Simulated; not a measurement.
# Collinear magnetic orders of CoCu2SnS4, part 2 of 2

Aim: find out whether CoCu2SnS4 carries moments, and which collinear order costs least.

Plane-wave spin-polarised DFT; first run at PBEsol with U = 3.5 eV on Co d and U = 6 eV on Cu d; each input names its own settings.

So far, largest site moment (μB): step 2 (start 1: ferro +++) 2.40; step 3 (start 2: ferri +−−) 2.40.

In doubt: couplings from runs with rigid moments are approximate, which bears on exchange couplings and what follows from them.

## (4) Order 3, typed as antiferro q=(0,0,1/2) +−+−+−

Level of this step: PBEsol with U = 3.5 eV on Co d and U = 6 eV on Cu d; plane-wave spin-polarised DFT, collinear, default PAW files, self-consistent single point.

Wavevectors q are in fractions of the reciprocal vectors of the first cell as typed.

To compare like with like, the orbital state of the lowest run so far is carried over.

This order needs a doubled cell of 16 atoms.

input.yaml reads:

```yaml
crystal:
  lattice:
    - [-2.6978, 2.6978, 5.3945]
    - [2.6978, -2.6978, 5.3945]
    - [5.3956, 5.3956, -10.789]
  atoms:
    - { symbol: Co, position: [0.0, 0.0, 0.0], spin: 3.0 }
    - { symbol: Co, position: [0.0, 0.0, 0.5], spin: -3.0 }
    - { symbol: Cu, position: [0.75, 0.25, 0.25], spin: 1.0 }
    - { symbol: Cu, position: [0.75, 0.25, 0.75], spin: -1.0 }
    - { symbol: Cu, position: [0.25, 0.75, 0.25], spin: 1.0 }
    - { symbol: Cu, position: [0.25, 0.75, 0.75], spin: -1.0 }
    - { symbol: Sn, position: [0.5, 0.5, 0.0] }
    - { symbol: Sn, position: [0.5, 0.5, 0.5] }
    - { symbol: S, position: [0.3753, 0.3753, 0.2421] }
    - { symbol: S, position: [0.3753, 0.3753, 0.7421] }
    - { symbol: S, position: [0.6247, 0.1089, 0.0] }
    - { symbol: S, position: [0.6247, 0.1089, 0.5] }
    - { symbol: S, position: [0.8911, 0.8911, 0.2579] }
    - { symbol: S, position: [0.8911, 0.8911, 0.7579] }
    - { symbol: S, position: [0.1089, 0.6247, 0.0] }
    - { symbol: S, position: [0.1089, 0.6247, 0.5] }
magnetization:
  spin_polarized: true
kpoints:
  mp_grid: { grid: [8, 8, 4] }
hamiltonian:
  xc: pbesol
  hubbard:
    occupation_matrices:
      a0_more:
        matrix:
          - [0.9882, 0.0, 0.0, 0.0, 0.0]
          - [0.0, 0.9906, 0.0, 0.0, 0.0]
          - [0.0, 0.0, 0.9906, 0.0, 0.0]
          - [0.0, 0.0, 0.0, 0.9943, 0.0]
          - [0.0, 0.0, 0.0, 0.0, 0.9927]
      a0_less:
        matrix:
          - [0.974, 0.0, 0.0, 0.0, 0.0]
          - [0.0, 0.1843, 0.0, 0.0, 0.0]
          - [0.0, 0.0, 0.1843, 0.0, 0.0]
          - [0.0, 0.0, 0.0, 0.9873, 0.0]
          - [0.0, 0.0, 0.0, 0.0, 0.1781]
      a1_more:
        matrix:
          - [0.9922, 0.0, 0.0, 0.0, 0.0]
          - [0.0, 0.9874, 0.0, 0.0, 0.0]
          - [0.0, 0.0, 0.9874, 0.0, 0.0]
          - [0.0, 0.0, 0.0, 0.9884, -0.004]
          - [0.0, 0.0, 0.0, -0.004, 0.9845]
      a1_less:
        matrix:
          - [0.9906, 0.0, 0.0, 0.0, 0.0]
          - [0.0, 0.9834, 0.0, 0.0, 0.0]
          - [0.0, 0.0, 0.9834, 0.0, 0.0]
          - [0.0, 0.0, 0.0, 0.9866, -0.0017]
          - [0.0, 0.0, 0.0, -0.0017, 0.9781]
      a2_more:
        matrix:
          - [0.9922, 0.0, 0.0, 0.0, 0.0]
          - [0.0, 0.9874, 0.0, 0.0, 0.0]
          - [0.0, 0.0, 0.9874, 0.0, 0.0]
          - [0.0, 0.0, 0.0, 0.9884, 0.004]
          - [0.0, 0.0, 0.0, 0.004, 0.9845]
      a2_less:
        matrix:
          - [0.9906, 0.0, 0.0, 0.0, 0.0]
          - [0.0, 0.9834, 0.0, 0.0, 0.0]
          - [0.0, 0.0, 0.9834, 0.0, 0.0]
          - [0.0, 0.0, 0.0, 0.9866, 0.0017]
          - [0.0, 0.0, 0.0, 0.0017, 0.9781]
    sites:
      - { site: 0, l: d, u_eff: 3.5, starting_ns: [{ spin: up, occupation_matrix: a0_more }, { spin: down, occupation_matrix: a0_less }] }
      - { site: 1, l: d, u_eff: 3.5, starting_ns: [{ spin: up, occupation_matrix: a0_less }, { spin: down, occupation_matrix: a0_more }] }
      - { site: 2, l: d, u_eff: 6.0, starting_ns: [{ spin: up, occupation_matrix: a1_more }, { spin: down, occupation_matrix: a1_less }] }
      - { site: 3, l: d, u_eff: 6.0, starting_ns: [{ spin: up, occupation_matrix: a1_less }, { spin: down, occupation_matrix: a1_more }] }
      - { site: 4, l: d, u_eff: 6.0, starting_ns: [{ spin: up, occupation_matrix: a2_more }, { spin: down, occupation_matrix: a2_less }] }
      - { site: 5, l: d, u_eff: 6.0, starting_ns: [{ spin: up, occupation_matrix: a2_less }, { spin: down, occupation_matrix: a2_more }] }
    projectors: ortho-atomic
scf:
  occupations: { method: fermi_dirac, width: 0.1 }
  lower_state_search: "off"
checkpoint:
  write: ground.run
  compress: false
  write_wavefunctions: false
  write_every: 100000
```

Started as:

```
dft run input.yaml --threads 4 --pin off --max-ram 8192MiB --backend cpu --events-out ev --progress --plain --runs-dir out
```

Numbers of over 12 decimals in the logs are rounded to 6 here.

Output:

```text
[...]
Crystal: 16 atoms, lattice volume = 314.095 Å³
Basis set: ecut = 420 eV, 6147 PW (Γ)
Bands: 118, of which v1, the nominal top of the filled ones, is band 93 counted from 1 (92 counted from 0)
Symmetry: 2 space group operations
[...]
k-points: 78 of 256 (time reversal used)
[...]
Starting moments: Σ|m| = 10 μB on 6 of 16 sites
[...]
Free energy (F): -55520.039793 eV
[...]
Internal energy: -55520.036669 eV  (E = F + TS)
E sigma→0 (E₀):  -55520.038231 eV
Entropy (-TS):   -0.003125 eV (-0.195 meV/atom)
Fermi energy:    8.284965 eV
[...]
--- Specified on-site occupations, and those of the state reported ---
  electrons in the specified blocks: 54.3768 specified, 54.3851 found
[...]
and 4 further, of a largest change up to 0.0051
Occupation matrices written to <dir>
[key lines of the parts left out:]
SCF converged after 17 iterations
Magnetization: 0.0000 μB (93.0000 up, 93.0000 down)
```

Elapsed: 4.9 min, on 4 threads of Arm Neoverse N1, shared host; peak memory 4 GiB.

Site moment by atom:

```tsv
atom	site moment (μB)
Co1	2.39
Co2	-2.39
Cu3	0.00
Cu4	0.00
Cu5	0.00
Cu6	0.00
Sn7	0.00
Sn8	0.00
S9	0.05
S10	-0.05
S11	0.04
S12	-0.04
S13	-0.05
S14	0.05
S15	0.04
S16	-0.04
```

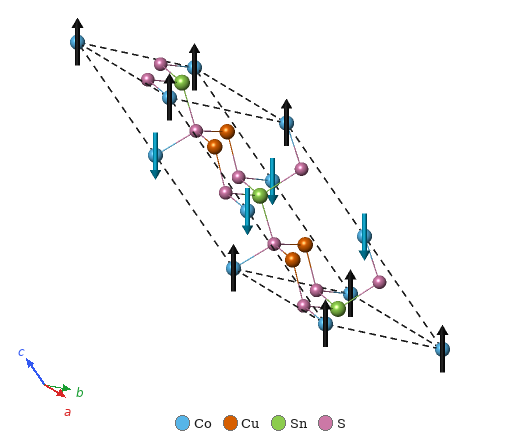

Site moment as arrows, the longest 2.39 μB. Up and down stand for the sign. Arrows give size and sign along the axis of quantisation, drawn up and down the page. The two directions have two colours. Bonds to atoms that aren't drawn are left out. Some periodic images of atoms are drawn too.

The run ends antiferromagnetic, with moments up to 2.39 μB; some typed moments fell under 0.15 μB, 1.02 meV an atom below the first run in free energy.

## (5) Run 4 (antiferro q=(0,1/2,0) +−−++−)

To compare like with like, the orbital state of the lowest run so far is carried over.

The cell is doubled to 16 atoms to hold this order.

This run holds the same structure in another cell (b 6.607 → 13.215 Å, c 13.215 → 6.607 Å).

input.yaml reads:

```yaml
crystal:
  lattice:
    - [-2.6978, 2.6978, 5.3945]
    - [5.3956, -5.3956, 10.789]
    - [2.6978, 2.6978, -5.3945]
  atoms:
    - { symbol: Co, position: [0.0, 0.0, 0.0], spin: 3.0 }
    - { symbol: Co, position: [0.0, 0.5, 0.0], spin: -3.0 }
    - { symbol: Cu, position: [0.75, 0.125, 0.5], spin: -1.0 }
    - { symbol: Cu, position: [0.75, 0.625, 0.5], spin: 1.0 }
    - { symbol: Cu, position: [0.25, 0.375, 0.5], spin: 1.0 }
    - { symbol: Cu, position: [0.25, 0.875, 0.5], spin: -1.0 }
    - { symbol: Sn, position: [0.5, 0.25, 0.0] }
    - { symbol: Sn, position: [0.5, 0.75, 0.0] }
    - { symbol: S, position: [0.3753, 0.18765, 0.4842] }
    - { symbol: S, position: [0.3753, 0.68765, 0.4842] }
    - { symbol: S, position: [0.6247, 0.05445, 0.0] }
    - { symbol: S, position: [0.6247, 0.55445, 0.0] }
    - { symbol: S, position: [0.8911, 0.44555, 0.5158] }
    - { symbol: S, position: [0.8911, 0.94555, 0.5158] }
    - { symbol: S, position: [0.1089, 0.31235, 0.0] }
    - { symbol: S, position: [0.1089, 0.81235, 0.0] }
magnetization:
  spin_polarized: true
kpoints:
  mp_grid: { grid: [8, 4, 8] }
hamiltonian:
  xc: pbesol
  hubbard:
    occupation_matrices:
      a0_more:
        matrix:
          - [0.9881, 0.0, 0.0, 0.0, 0.0]
          - [0.0, 0.9904, 0.0, 0.0, 0.0]
          - [0.0, 0.0, 0.9904, 0.0, 0.0]
          - [0.0, 0.0, 0.0, 0.9942, 0.0]
          - [0.0, 0.0, 0.0, 0.0, 0.9924]
      a0_less:
        matrix:
          - [0.9737, -0.0002, -0.0002, 0.0, 0.0006]
          - [-0.0002, 0.1848, 0.0029, 0.0002, 0.0]
          - [-0.0002, 0.0029, 0.1848, -0.0002, 0.0]
          - [0.0, 0.0002, -0.0002, 0.9873, 0.0]
          - [0.0006, 0.0, 0.0, 0.0, 0.1832]
      a1_more:
        matrix:
          - [0.9914, 0.0, -0.0008, 0.0, 0.0]
          - [0.0, 0.9855, 0.0, 0.001, -0.0019]
          - [-0.0008, 0.0, 0.9854, -0.0001, 0.0009]
          - [0.0, 0.001, -0.0001, 0.9875, -0.0027]
          - [0.0, -0.0019, 0.0009, -0.0027, 0.981]
      a1_less:
        matrix:
          - [0.9914, 0.0, 0.0008, 0.0, 0.0]
          - [0.0, 0.9855, 0.0, -0.001, 0.0019]
          - [0.0008, 0.0, 0.9854, 0.0001, -0.0009]
          - [0.0, -0.001, 0.0001, 0.9875, -0.0027]
          - [0.0, 0.0019, -0.0009, -0.0027, 0.981]
      a2_more:
        matrix:
          - [0.9914, -0.0008, 0.0, 0.0, 0.0]
          - [-0.0008, 0.9854, 0.0, 0.0001, 0.0009]
          - [0.0, 0.0, 0.9855, -0.001, -0.0019]
          - [0.0, 0.0001, -0.001, 0.9875, 0.0027]
          - [0.0, 0.0009, -0.0019, 0.0027, 0.981]
      a2_less:
        matrix:
          - [0.9914, 0.0008, 0.0, 0.0, 0.0]
          - [0.0008, 0.9854, 0.0, -0.0001, -0.0009]
          - [0.0, 0.0, 0.9855, 0.001, 0.0019]
          - [0.0, -0.0001, 0.001, 0.9875, 0.0027]
          - [0.0, -0.0009, 0.0019, 0.0027, 0.981]
    sites:
      - { site: 0, l: d, u_eff: 3.5, starting_ns: [{ spin: up, occupation_matrix: a0_more }, { spin: down, occupation_matrix: a0_less }] }
      - { site: 1, l: d, u_eff: 3.5, starting_ns: [{ spin: up, occupation_matrix: a0_less }, { spin: down, occupation_matrix: a0_more }] }
      - { site: 2, l: d, u_eff: 6.0, starting_ns: [{ spin: up, occupation_matrix: a1_less }, { spin: down, occupation_matrix: a1_more }] }
      - { site: 3, l: d, u_eff: 6.0, starting_ns: [{ spin: up, occupation_matrix: a1_more }, { spin: down, occupation_matrix: a1_less }] }
      - { site: 4, l: d, u_eff: 6.0, starting_ns: [{ spin: up, occupation_matrix: a2_more }, { spin: down, occupation_matrix: a2_less }] }
      - { site: 5, l: d, u_eff: 6.0, starting_ns: [{ spin: up, occupation_matrix: a2_less }, { spin: down, occupation_matrix: a2_more }] }
    projectors: ortho-atomic
scf:
  occupations: { method: fermi_dirac, width: 0.1 }
  lower_state_search: "off"
checkpoint:
  write: ground.run
  compress: false
  write_wavefunctions: false
  write_every: 100000
```

Output:

```text
[...]
SCF iter  15: F=—  HF=-55520.053068 eV  |F-HF|=—  |Δ(HF+E_count)|=   2.23e-7  Δρ=1.51e-5 (↑1.51e-5 ↓1.51e-5)  dr2=1.66e-6  dr2_m=2.84e-8  M=0.000 μB ∫|m|=5.733 μB  β_m=0.61  ethr=2.02e-9  ⟨swp⟩=2.0  Hψ=24855  notcnv=0  defer=1773
SCF iter  16: F=—  HF=-55520.053068 eV  |F-HF|=—  |Δ(HF+E_count)|=   2.51e-7  Δρ=4.72e-6 (↑4.72e-6 ↓4.72e-6)  dr2=9.16e-8  dr2_m=2.92e-8  M=0.000 μB ∫|m|=5.733 μB  β_m=0.80  ethr=5.38e-11  ⟨swp⟩=1.6  Hψ=41543  notcnv=0
SCF iter  17: F=—  HF=-55520.053068 eV  |F-HF|=—  |Δ(HF+E_count)|=   3.66e-7  Δρ=4.61e-6 (↑4.61e-6 ↓4.61e-6)  dr2=1.35e-7  dr2_m=1.41e-8  M=0.000 μB ∫|m|=5.733 μB  β_m=0.90  ethr=4.93e-11  ⟨swp⟩=3.0  Hψ=37839  notcnv=0
```

It took 8.9 min on 4 threads; peak memory 6.2 GiB.

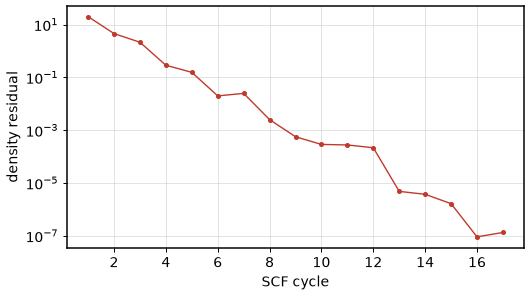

Residual by cycle in this run.

The run was cut off at its time limit.

After 17 cycles the residual stands at 1.4e-7.

## (6) Run 5 (ferro +++)

The density is converged from the given moments; the state reached depends on that start.

An open shell under U can end in several orbital states, so this order is run again from the occupation matrices of the lowest run so far.

input.yaml reads:

```yaml
crystal:
  lattice:
    - [-2.6978, 2.6978, 5.3945]
    - [2.6978, -2.6978, 5.3945]
    - [2.6978, 2.6978, -5.3945]
  atoms:
    - { symbol: Co, position: [0.0, 0.0, 0.0], spin: 3.0 }
    - { symbol: Cu, position: [0.75, 0.25, 0.5], spin: 1.0 }
    - { symbol: Cu, position: [0.25, 0.75, 0.5], spin: 1.0 }
    - { symbol: Sn, position: [0.5, 0.5, 0.0] }
    - { symbol: S, position: [0.3753, 0.3753, 0.4842] }
    - { symbol: S, position: [0.6247, 0.1089, 0.0] }
    - { symbol: S, position: [0.8911, 0.8911, 0.5158] }
    - { symbol: S, position: [0.1089, 0.6247, 0.0] }
magnetization:
  spin_polarized: true
kpoints:
  mp_grid: { grid: [8, 8, 8] }
hamiltonian:
  xc: pbesol
  hubbard:
    occupation_matrices:
      a0_more:
        matrix:
          - [0.9881, 0.0, 0.0, 0.0, 0.0]
          - [0.0, 0.9904, 0.0, 0.0, 0.0]
          - [0.0, 0.0, 0.9904, 0.0, 0.0]
          - [0.0, 0.0, 0.0, 0.9942, 0.0]
          - [0.0, 0.0, 0.0, 0.0, 0.9924]
      a0_less:
        matrix:
          - [0.9737, -0.0002, -0.0002, 0.0, 0.0006]
          - [-0.0002, 0.1848, 0.0029, 0.0002, 0.0]
          - [-0.0002, 0.0029, 0.1848, -0.0002, 0.0]
          - [0.0, 0.0002, -0.0002, 0.9873, 0.0]
          - [0.0006, 0.0, 0.0, 0.0, 0.1832]
      a1_more:
        matrix:
          - [0.9914, 0.0, -0.0008, 0.0, 0.0]
          - [0.0, 0.9855, 0.0, 0.001, -0.0019]
          - [-0.0008, 0.0, 0.9854, -0.0001, 0.0009]
          - [0.0, 0.001, -0.0001, 0.9875, -0.0027]
          - [0.0, -0.0019, 0.0009, -0.0027, 0.981]
      a1_less:
        matrix:
          - [0.9914, 0.0, 0.0008, 0.0, 0.0]
          - [0.0, 0.9855, 0.0, -0.001, 0.0019]
          - [0.0008, 0.0, 0.9854, 0.0001, -0.0009]
          - [0.0, -0.001, 0.0001, 0.9875, -0.0027]
          - [0.0, 0.0019, -0.0009, -0.0027, 0.981]
      a2_more:
        matrix:
          - [0.9914, -0.0008, 0.0, 0.0, 0.0]
          - [-0.0008, 0.9854, 0.0, 0.0001, 0.0009]
          - [0.0, 0.0, 0.9855, -0.001, -0.0019]
          - [0.0, 0.0001, -0.001, 0.9875, 0.0027]
          - [0.0, 0.0009, -0.0019, 0.0027, 0.981]
      a2_less:
        matrix:
          - [0.9914, 0.0008, 0.0, 0.0, 0.0]
          - [0.0008, 0.9854, 0.0, -0.0001, -0.0009]
          - [0.0, 0.0, 0.9855, 0.001, 0.0019]
          - [0.0, -0.0001, 0.001, 0.9875, 0.0027]
          - [0.0, -0.0009, 0.0019, 0.0027, 0.981]
    sites:
      - { site: 0, l: d, u_eff: 3.5, starting_ns: [{ spin: up, occupation_matrix: a0_more }, { spin: down, occupation_matrix: a0_less }] }
      - { site: 1, l: d, u_eff: 6.0, starting_ns: [{ spin: up, occupation_matrix: a1_more }, { spin: down, occupation_matrix: a1_less }] }
      - { site: 2, l: d, u_eff: 6.0, starting_ns: [{ spin: up, occupation_matrix: a2_more }, { spin: down, occupation_matrix: a2_less }] }
    projectors: ortho-atomic
scf:
  occupations: { method: fermi_dirac, width: 0.1 }
  lower_state_search: "off"
checkpoint:
  write: ground.run
  compress: false
  write_wavefunctions: false
  write_every: 100000
```

Output:

```text
[...]
Crystal: 8 atoms, lattice volume = 157.047 Å³
Basis set: ecut = 420 eV, 3067 PW (Γ)
Bands: 59, of which v1, the nominal top of the filled ones, is band 47 counted from 1 (46 counted from 0)
Symmetry: 2 space group operations
k-points: 150 of 512 (time reversal used)
[...]
Starting moments: Σ|m| = 5 μB on 3 of 8 sites
[...]
Free energy (F): -27760.011754 eV
[...]
Internal energy: -27760.008855 eV  (E = F + TS)
E sigma→0 (E₀):  -27760.010305 eV
Entropy (-TS):   -0.002899 eV (-0.362 meV/atom)
Fermi energy:    8.317673 eV
[...]
--- Specified on-site occupations, and those of the state reported ---
  electrons in the specified blocks: 27.1925 specified, 27.1885 found
[...]
Occupation matrices written to <dir>
[key lines of the parts left out:]
SCF converged after 24 iterations
Magnetization: 2.9957 μB (47.9978 up, 45.0022 down)
```

Wall time 6 min (4 threads); peak memory 2.2 GiB; 23 min of CPU time.

The run ends ferromagnetic, with moments up to 2.40 μB; some typed moments fell under 0.15 μB.

It ends on the same state as the earlier run of this order.

## (7) Run 6 (ferri +−−)

The same order again, its shells started from the orbital state of the lowest run.

input.yaml: that of step 6 with these lines changed.

```diff
@@ -7,4 +7,4 @@
     - { symbol: Co, position: [0.0, 0.0, 0.0], spin: 3.0 }
-    - { symbol: Cu, position: [0.75, 0.25, 0.5], spin: 1.0 }
-    - { symbol: Cu, position: [0.25, 0.75, 0.5], spin: 1.0 }
+    - { symbol: Cu, position: [0.75, 0.25, 0.5], spin: -1.0 }
+    - { symbol: Cu, position: [0.25, 0.75, 0.5], spin: -1.0 }
     - { symbol: Sn, position: [0.5, 0.5, 0.0] }
@@ -66,4 +66,4 @@
       - { site: 0, l: d, u_eff: 3.5, starting_ns: [{ spin: up, occupation_matrix: a0_more }, { spin: down, occupation_matrix: a0_less }] }
-      - { site: 1, l: d, u_eff: 6.0, starting_ns: [{ spin: up, occupation_matrix: a1_more }, { spin: down, occupation_matrix: a1_less }] }
-      - { site: 2, l: d, u_eff: 6.0, starting_ns: [{ spin: up, occupation_matrix: a2_more }, { spin: down, occupation_matrix: a2_less }] }
+      - { site: 1, l: d, u_eff: 6.0, starting_ns: [{ spin: up, occupation_matrix: a1_less }, { spin: down, occupation_matrix: a1_more }] }
+      - { site: 2, l: d, u_eff: 6.0, starting_ns: [{ spin: up, occupation_matrix: a2_less }, { spin: down, occupation_matrix: a2_more }] }
     projectors: ortho-atomic
```

Output:

```text
[...]
Crystal: 8 atoms, lattice volume = 157.047 Å³
Basis set: ecut = 420 eV, 3067 PW (Γ)
Bands: 59, of which v1, the nominal top of the filled ones, is band 47 counted from 1 (46 counted from 0)
Symmetry: 2 space group operations
k-points: 150 of 512 (time reversal used)
[...]
Starting moments: Σ|m| = 5 μB on 3 of 8 sites
[...]
Free energy (F): -27760.011754 eV
[...]
Internal energy: -27760.008855 eV  (E = F + TS)
E sigma→0 (E₀):  -27760.010305 eV
Entropy (-TS):   -0.002899 eV (-0.362 meV/atom)
Fermi energy:    8.317671 eV
[...]
--- Specified on-site occupations, and those of the state reported ---
  electrons in the specified blocks: 27.1925 specified, 27.1885 found
[...]
Occupation matrices written to <dir>
[key lines of the parts left out:]
SCF converged after 17 iterations
Magnetization: 2.9957 μB (47.9978 up, 45.0022 down)
```

It took 4.1 min on 4 threads; peak memory 2.3 GiB; 16 min of CPU time.

The run ends ferromagnetic, with moments up to 2.40 μB; some typed moments fell under 0.15 μB.

It ends on the same state as the earlier run of this order.

## (8) Ranking

Lowest of the starts tried; no proof of the ground state; magnetic atoms are those with over 0.25 μB in the lowest state with moments; «order kept» is no where a typed moment turned over or fell under 0.15 μB. Ranking, by row:

```tsv
typed order	final state	order kept	energy over the lowest (meV an atom)	energy (meV a magnetic atom)	largest moment (μB)	net moment (μB a cell)	atoms
antiferro q=(0,0,1/2) +-+-+-	antiferromagnetic	no	0	0	2.394	0	16
ferro +++	ferromagnetic	no	1.018	8.142	2.401	2.996	8
ferri +--	ferromagnetic	no	1.018	8.142	2.401	2.996	8
```

## (9) Results

* lowest of the finished runs: antiferromagnetic (typed antiferro q=(0,0,1/2) +−+−+−)
* largest site moment in that state: 2.39 μB
* net moment a cell in that state: 0 μB
* next state: ferromagnetic, 8.14 meV a magnetic atom higher

In words: Of the runs that finished, the antiferromagnetic state from the start «antiferro q=(0,0,1/2) +−+−+−» lies lowest, with moments up to 2.39 μB, 8.1 meV a magnetic atom below the next, a ferromagnetic state. A coupling run on the lowest state with moments reads a negative rotation (-15 meV a cell at q = (0.00, -0.50, 0.00) of its cell, a point of a coarse mesh), so another order, collinear or not, may lie lower; for orders in the ranking the self-consistent energies outweigh this reading. Not in the ranking, since the run did not finish: «antiferro q=(0,1/2,0) +−−++−». When it was cut, «antiferro q=(0,1/2,0) +−−++−» had a Harris–Foulkes energy 0.83 meV an atom below the lowest ranked state, so the ranking may miss the ground state.

What this leaves open: Only 2 distinct collinear end states were compared; further patterns, canted and longer-period orders are not in the ranking. The cell is a database entry; whether it is the phase that this substance takes at low temperature was not checked, so the results belong to this structure alone. The program's own search for lower states was off in the run that this rests on.

[Logs and program files are shortened in this print: banners, set-up blocks, solver, clock and traceback lines can be left out without a mark of their own.]

[Logs are printed without paths, hosts, clocks, repeated set-up lines and the standing remarks that a program may print on its own settings, such as how far it seeks lower states.]

[Hosts, paths, dates, database ids (printed as entryN), source tags and the programs' standing remarks are cut or masked in the printed files.]

[Where a cell is said to come from a database of computed structures, the database is the Materials Project.]
